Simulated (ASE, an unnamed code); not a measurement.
# KH6C3NO5 (P2_1/c) (64 atoms): geometry optimisation, part 3 of 3

Aim: bring KH6C3NO5 (P2_1/c) (64 atoms) to a nearby minimum of the energy and see what moves.

unnamed code; Kohn-Sham DFT, LDA, PAW (set soft_2), plane waves.

The cell: 4 K, 24 H, 12 C, 4 N and 20 O. The functional has no dispersion term.

So far. Step 3 (Cell and atoms relaxed): The relaxation changed the energy by -17.9 meV/atom, and atoms moved by 0.091 Å r.m.s., 0.17 Å at most.

## Step 5: Single point at the relaxed geometry

One more single point at the end of the walk gives the fuller output and checks the residual forces.

Input file input.yaml:

```yaml
crystal:
  lattice:
    - [7.3102, -8.0e-05, -0.01955]
    - [-0.00014, 12.5585, -6.0e-05]
    - [-1.79275, -1.0e-05, 6.34059]
  atoms:
    - { symbol: K, position: [0.49135, 0.63551, 0.09698] }
    - { symbol: K, position: [0.50834, 0.1355, 0.40305] }
    - { symbol: K, position: [0.50834, 0.36476, 0.90306] }
    - { symbol: K, position: [0.49136, 0.86475, 0.59695] }
    [... 54 atom lines left out ...]
    - { symbol: O, position: [0.53394, 0.06634, 0.81907] }
    - { symbol: O, position: [0.46575, 0.56633, 0.68093] }
    - { symbol: O, position: [0.77964, 0.52173, 0.05654] }
    - { symbol: O, position: [0.22007, 0.02169, 0.44349] }
    - { symbol: O, position: [0.22004, 0.47855, 0.94344] }
    - { symbol: O, position: [0.7797, 0.97853, 0.55662] }
kpoints:
  mp_grid: { grid: [2, 1, 2] }
hamiltonian:
  xc: lda
scf:
  occupations: { method: fixed }
output:
  forces: true
  stress: true
  populations: true
  dos:
    method: { smearing: { sigma: 0.15 } }
    de: 0.1
    projected: { site_lists: { C: [C], H: [H], K: [K], "N": ["N"], O: [O] } }
  eigenvalues: true
  write_density: true
  write_potential: true
  volumetric_format: npy
```

Run with:

```sh
> dft run input.yaml --threads 4 --pin off --max-ram 8192MiB --backend cpu --events-out ev --progress --plain --runs-dir out
```

What it wrote:

```text
[...]
Crystal: 64 atoms, lattice volume = 581.659 Å³
Basis set: ecut = 420 eV, 11323 PW (Γ)
Bands: 188, of which v1, the nominal top of the filled ones, is band 124 counted from 1 (123 counted from 0)
Symmetry: 1 space group operations
[...]
k-points: 4
[...]
SCF iter   1: F=—  HF=-21880.601326 eV  |F-HF|=—  |Δ(HF+E_count)|=         —  Δρ=1.18e-2  dr2=6.71e-1  ethr=1.77e-3  ⟨swp⟩=5.0  Hψ=2703  notcnv=0  defer=246
[...]
SCF iter  10: F=-21880.360436 eV  HF=-21880.360436 eV  |F-HF|=8.41e-9  |Δ(HF+E_count)|=   3.23e-8  Δρ=2.12e-6  dr2=2.30e-8  ethr=4.03e-11  ⟨swp⟩=21.2  Hψ=7239  notcnv=0
SCF 1 converged in 10 iterations: F = -21880.360436 eV  dr2 = 2.30e-8
[...]
SCF converged after 10 iterations
Free energy (F): -21880.360436 eV
[...]
Internal energy: -21880.360436 eV  (E = F + TS)
E sigma→0 (E₀):  -21880.360436 eV
Fermi energy:    2.069597 eV
[...]
--- Forces (eV/Å), atoms counted from 1 ---
  atom   1  K     -0.00007799     0.00064943    -0.00130194
  atom   2  K      0.00018613     0.00053417     0.00122166
  atom   3  K     -0.00000057    -0.00068400     0.00115755
  atom   4  K     -0.00014052    -0.00051843    -0.00086662
  atom   5  H      0.00010667    -0.00238007    -0.00112827
  atom   6  H      0.00015159    -0.00246419     0.00164440
  atom   7  H      0.00009649     0.00303580     0.00152112
  atom   8  H     -0.00008740    -0.00053176    -0.00100602
  atom   9  H     -0.00030191     0.00148571    -0.00348885
  atom  10  H      0.00123688     0.00050982     0.00361721
  atom  11  H      0.00122524    -0.00049576     0.00289190
  atom  12  H     -0.00095448    -0.00143059    -0.00473291
  atom  13  H     -0.00238262     0.00268266     0.00288702
  atom  14  H      0.00250434     0.00258266    -0.00345065
[...]
atom  63  O     -0.00623996     0.00549392    -0.00541048
  atom  64  O      0.00001856     0.00216592     0.00260408
  max |Σ_I F_I| component: 4.92e-6 eV/Å
--- Stress (GPa, compression-positive) ---
       -0.001317       0.000809      -0.014347
        0.000809      -0.008709       0.000875
       -0.014347       0.000875      -0.003902
  P = ⅓ Tr σ = -0.0046 GPa (-0.046 kbar)
--- Band table (eV) ---
[...]
--- Löwdin populations: 64 sites ---
  site symbol       q [e]
     0      K      8.1971
     1      K      8.1971
     2      K      8.1971
[...]
63      O      6.7572
  spilling = 0.009347 (of n_electrons = 248.000000)
```

Run time: 14 s. Hardware: 4 threads of Arm Neoverse V2, shared host; peak memory 2 GiB; 52 s of CPU time.

Numbers from this run:

```yaml
free_energy: -21880.3604 eV
free_energy_per_atom: -341.8806 eV/atom
scf_cycles: 10
pressure: -0.004643 GPa
r_m_s_force_component: 0.00378 eV/Å
longest_force: 0.01448 eV/Å
fermi_energy: 2.07 eV
spacing_of_highest_filled_and_lowest_empty_level: 4.113 eV
spilling_of_the_projection: 0.009347
```

Löwdin charges by element and coordination (they lack the spilled electrons, 0.036 e an atom on average):

```
element  coordination  atoms  mean charge (e)  spread    least     most
      C           all     12            0.205   0.414   -0.376    0.560
      C             3      8            0.496  0.0641    0.432    0.560
      C             4      4           -0.376       0   -0.376   -0.376
      H           all     24            0.306  0.0633    0.220    0.366
      K           all      4            0.803       0    0.803    0.803
      N           all      4          -0.0447       0  -0.0448  -0.0447
      O           all     20           -0.526   0.117   -0.757   -0.443
      O             1      4           -0.475       0   -0.475   -0.475
      O             3      8           -0.478  0.0225   -0.501   -0.456
      O             4      8           -0.600   0.157   -0.757   -0.443
```

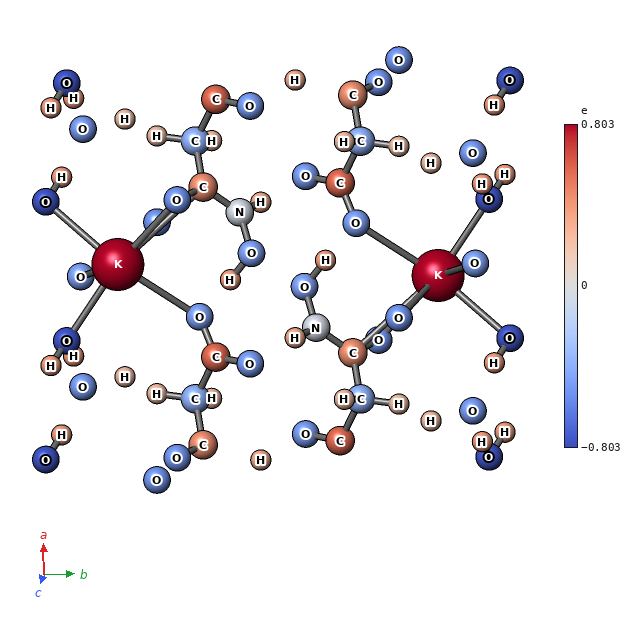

Atoms coloured by Löwdin charge. Drawn is a slice 4 Å thick, seen along the normal of the ab plane, with neighbouring cells across it. Bonds to atoms that aren't drawn are left out.

States in the cell by windows of 1 eV, zero at the Fermi level; the larger projections on atomic orbitals stand beside the total:

```
from (eV)  to (eV)  total   O p  C p  H s  N p   K p
      -14      -13    3.0   0.2  0.8  0.4  0.0   0.0
      -13      -12    5.0   0.2  1.4  0.7  0.0   0.0
      -12      -11    0.0   0.0  0.0  0.0  0.0   0.0
      -11      -10   24.2   0.7  0.1  0.1  0.1  23.0
      -10       -9    8.8   2.0  1.0  1.2  2.9   0.2
       -9       -8   12.0   4.4  1.7  1.9  2.3   0.1
       -8       -7   11.0   5.1  2.4  1.5  0.5   0.1
       -7       -6   17.7   7.0  6.0  1.6  0.9   0.1
       -6       -5   18.5   9.7  4.1  1.0  1.4   0.1
       -5       -4   13.4   6.6  3.5  1.3  0.7   0.1
       -4       -3   19.0  10.8  4.6  1.9  0.4   0.1
       -3       -2   10.4   9.0  0.5  0.3  0.1   0.0
       -2       -1   31.5  27.4  1.5  0.5  1.1   0.1
       -1        0   15.7  11.2  0.9  0.2  2.8   0.0
        0        1    1.6   0.9  0.1  0.0  0.5   0.0
        1        3    0.0   0.0  0.0  0.0  0.0   0.0
        3        4    0.2   0.1  0.1  0.0  0.0   0.0
        4        5   12.0   3.4  5.8  1.0  0.7   0.0
```

With fixed occupations the program's Fermi level is the highest filled level; weight inside the gap is the broadening of levels at its edges.

Between -26 and -14 eV lie 48 more states.

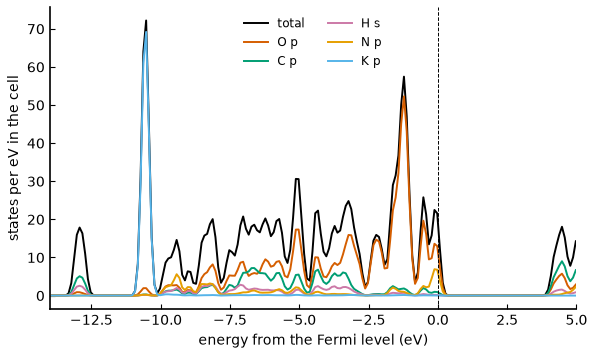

Total and projected density of states, with the broadening of the input.

The levels nearest the highest filled one (over half full), pooled over k-points and spins:

```
level less the highest filled one (eV)  occupation
                               -0.0276           2
                               -0.0101           2
                               -0.0096           2
                               -0.0074           2
                               -0.0013           2
                                     0           2
                                  4.11           0
                                  4.20           0
                                  4.20           0
                                  4.22           0
                                  4.27           0
                                  4.27           0
```

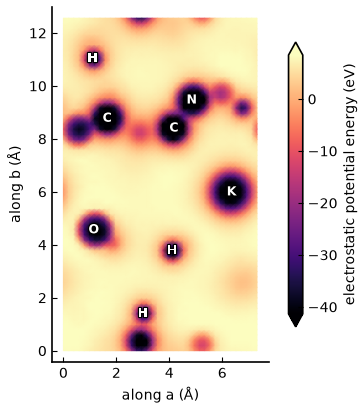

Electrostatic potential energy in the ab plane at fractional z = 0.081, with atoms of K and H and C and N and O within 0.2 Å of it. With pseudopotentials it is smooth inside the atoms' cores, unlike the true potential. The map starts off the cell's origin, so that atoms lie inside it.

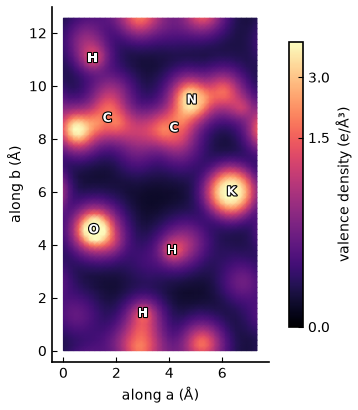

Valence density in the ab plane at fractional z = 0.081, with atoms of K and H and C and N and O within 0.2 Å of it. It is the smooth field of the valence electrons, not physical close to the nuclei. The map starts off the cell's origin, so that atoms lie inside it. The colour scale is stretched toward low values.

Mean Löwdin charges: C +0.21, H +0.31, K +0.80, N -0.04, O -0.53 e (they miss 0.93 % of the electrons, so they add up to more than the cell's charge). The largest share in the top eV of filled states is O p (71 % of the projected weight), and in the lowest eV of empty states C p (51 % of the projected weight).

Local excerpt of 17 atoms (numbers count through the whole input) about H27, picked at random; x, y, z are measured from there.

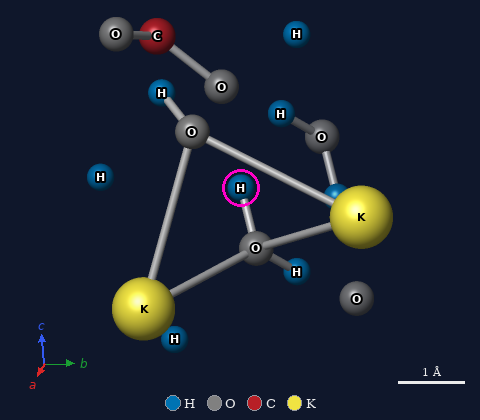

The atoms of the table, within 3.1 Å (arrows a, b, c point along x, y, z); some may hide others; the central atom is ringed.

```
atom      x      y      z  distance (Å)  bonds  Löwdin charge (e)
 H27   0.00   0.00   0.00          0.00      1               0.36
 O63   0.50   0.25  -0.82          0.99      4              -0.76
 H23  -0.14   0.74  -1.40          1.59      1               0.37
 O50  -0.99  -0.36   1.33          1.69      1              -0.48
 H21  -2.27   0.31   0.49          2.35      1               0.37
 H14   1.35  -0.88   1.96          2.53      1               0.36
 H20  -0.34   0.98   2.32          2.55      1               0.30
  H7  -1.07  -2.36  -0.09          2.59      1               0.22
 O58   2.12  -0.31   1.55          2.65      4              -0.44
 C30  -0.87  -1.27   2.20          2.68      3               0.56
 H25  -2.42   1.05  -0.92          2.79      1               0.36
 H10  -0.38  -1.28  -2.51          2.84      1               0.22
 O52  -1.43   1.40  -2.24          3.01      1              -0.48
 O61  -2.92   0.79  -0.10          3.03      4              -0.76
 O46   0.25  -1.71   2.58          3.10      3              -0.46
  K3   2.68  -1.18  -1.08          3.12      8               0.80
  K1   2.21   2.22   0.15          3.14      8               0.80
```

The column of bonds counts only the pairs H-O within 1.21 Å, H-C within 1.34 Å, H-N within 1.27 Å, O-C within 1.68 Å, O-K within 3.27 Å, O-N within 1.67 Å, C-C within 1.85 Å, C-N within 1.73 Å; other neighbours, such as metal atoms beside each other in a compound, aren't counted, and periodic images can show an atom twice.

## Step 6: A run with a doubtful setting

A doubtful change is made on purpose, to see how the program answers.

Input file input.yaml:

```yaml
crystal:
  lattice:
    - [7.457, 0.0, 0.0]
    - [0.0, 13.002, 0.0]
    - [-1.81118, 0.0, 6.57096]
  atoms:
    [... the 64 atom lines of step 2 ...]
kpoints:
  mp_grid: { grid: [1, 1, 1] }
hamiltonian:
  xc: lda
scf:
  occupations: { method: fixed }
  max_iter: 100
output:
  forces: true
```

What it wrote:

```text
[...]
Crystal: 64 atoms, lattice volume = 637.093 Å³
Basis set: ecut = 420 eV, 12457 PW (Γ)
Bands: 188, of which v1, the nominal top of the filled ones, is band 124 counted from 1 (123 counted from 0)
Symmetry: 1 space group operations
[...]
k-points: 1
[...]
SCF iter   1: F=—  HF=-21879.336726 eV  |F-HF|=—  |Δ(HF+E_count)|=         —  Δρ=1.09e-2  dr2=6.19e-1  ethr=1.77e-3  ⟨swp⟩=5.0  Hψ=597  notcnv=0  defer=62
[...]
SCF iter   9: F=-21879.121262 eV  HF=-21879.121262 eV  |F-HF|=9.12e-8  |Δ(HF+E_count)|=   4.27e-7  Δρ=6.03e-6  dr2=2.04e-7  ethr=2.57e-10  ⟨swp⟩=4.0  Hψ=477  notcnv=0
SCF 1 converged in 9 iterations: F = -21879.121262 eV  dr2 = 2.04e-7
[...]
SCF converged after 9 iterations
Free energy (F): -21879.121262 eV
[...]
Internal energy: -21879.121262 eV  (E = F + TS)
E sigma→0 (E₀):  -21879.121262 eV
Fermi energy:    1.208360 eV
[...]
--- Forces (eV/Å), atoms counted from 1 ---
  atom   1  K     -0.08253823    -0.00226103    -0.04556546
  atom   2  K      0.07241605    -0.04737412     0.07026813
  atom   3  K      0.07871900     0.06047978     0.07368362
  atom   4  K     -0.08276659     0.04131472    -0.11958757
  atom   5  H      0.07414469    -1.02962138    -0.19085490
  atom   6  H     -0.01070659    -0.77245952     0.16039433
  atom   7  H     -0.04363118     0.67002847     0.19920494
  atom   8  H     -0.02299472     0.12975359    -0.12421719
  atom   9  H     -0.11225924     0.05062375    -0.17541722
  atom  10  H      0.13761406     0.38267554     0.65838797
  atom  11  H      0.11782766    -0.26801326     0.74910830
  atom  12  H     -0.17507104    -0.34895887    -0.73123316
  atom  13  H      0.79018896    -0.43989153    -0.25289486
  atom  14  H     -0.42998240    -0.14076205    -0.00547096
[...]
atom  63  O      0.48773970    -0.07155500    -0.23315625
  atom  64  O     -0.41717801     0.08533499     0.51289490
  max |Σ_I F_I| component: 4.45e-5 eV/Å
```

The job ended after 2 s (4 threads; peak memory 0.61 GiB; 6.9 s of CPU time).

The SCF closed, but on a changed input, so its numbers are not taken as the system's.

The change made on purpose: kpoints.mp_grid.grid = [1, 1, 1].

How far it lies from the reference, the single point at the start:

* r.m.s. difference of force components: 53.11 meV/Å
* longest difference of force vectors: 196.3 meV/Å
* force difference over r.m.s. force: 8.782 %

## Step 7: Summary of results

```
energy change in the relaxation                  : -17.89 meV/atom
r.m.s. displacement                              : 0.091 Å
largest displacement                             : 0.175 Å
free energy per atom                             : -341.8806 eV/atom
density                                          : 2.001 g/cm³
pressure                                         : -0.004643 GPa
r.m.s. force component                           : 0.00378 eV/Å
gap (highest filled to lowest empty level) : 4.113 eV
wall time of the 4 DFT runs                      : 2.2 min
```

In words: Relaxation lowers the energy by 17.9 meV/atom and moves atoms by 0.091 Å r.m.s.; the r.m.s. force component goes from 0.60 to 0.0038 eV/Å, the pressure goes from -2.1 to -0.0046 GPa, and the gap from 4.45 to 4.11 eV. Displacements are taken in the final cell, so they leave out its strain. By the final cutoffs no bond was broken or made. The cell shrank by 8.7 % in volume. First to last step the energy falls by 1.145 eV, across changes of basis; the largest move, 0.18 Å, is that of H12, with 1 other atom within 2 % of it. The O-K bonds change most in mean length: from 2.861 Å (spread 0.100) to 2.774 Å (spread 0.087). Counting bonds as in the table, 67 % of C atoms have 3, all H atoms have 1, all K atoms have 8 and all N atoms have 3 bonded neighbours. Between filled and empty levels lie 4.11 eV on the run's k-points; the mesh holds the band edges only if they fold onto it, so the gap at this level can be narrower or closed, while local or semilocal functionals tend to narrow gaps against experiment.

[Logs are printed without paths, hosts, clocks, repeated set-up lines and the standing remarks that a program may print on its own settings, such as how far it seeks lower states.]

[Hosts, paths, dates, database ids (printed as entryN), source tags and the programs' standing remarks are cut or masked in the printed files.]
